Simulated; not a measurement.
# Relaxation around an F vacancy in LiNbF₆

An F vacancy in LiNbF₆, a crystal with space group R3̄: charge state −1, in a supercell of 63 atoms whose total spin moment was set to 2 μB. The atoms were relaxed with PBEsol.

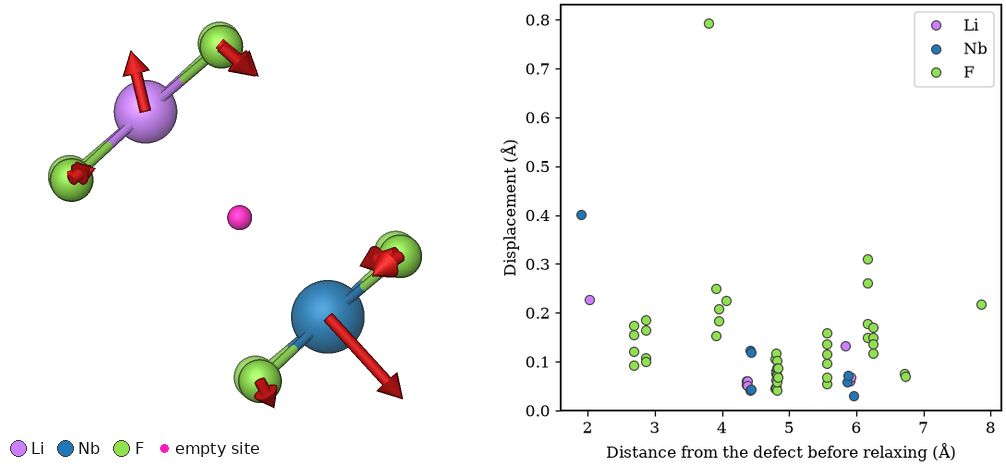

Left: the surroundings of the defect before relaxing, with arrows 4 times as long as the displacements. Right: how far each atom moves.

The nearest neighbours of the empty site are one Nb and one Li. Their distance from it grows from 1.97 to 2.27 Å on average. The largest displacement is 0.79 Å; beyond 5.6 Å, half the shortest distance between a defect and its periodic image, no atom moves by more than 0.32 Å.

Measured cost: 13 min on 4 threads of Arm Neoverse V1, shared host (relaxation of atoms, PBEsol, spin-polarised, Li8Nb8F47, 63 atoms, charge -1, k-mesh 1×1×1, cutoff 420 eV).
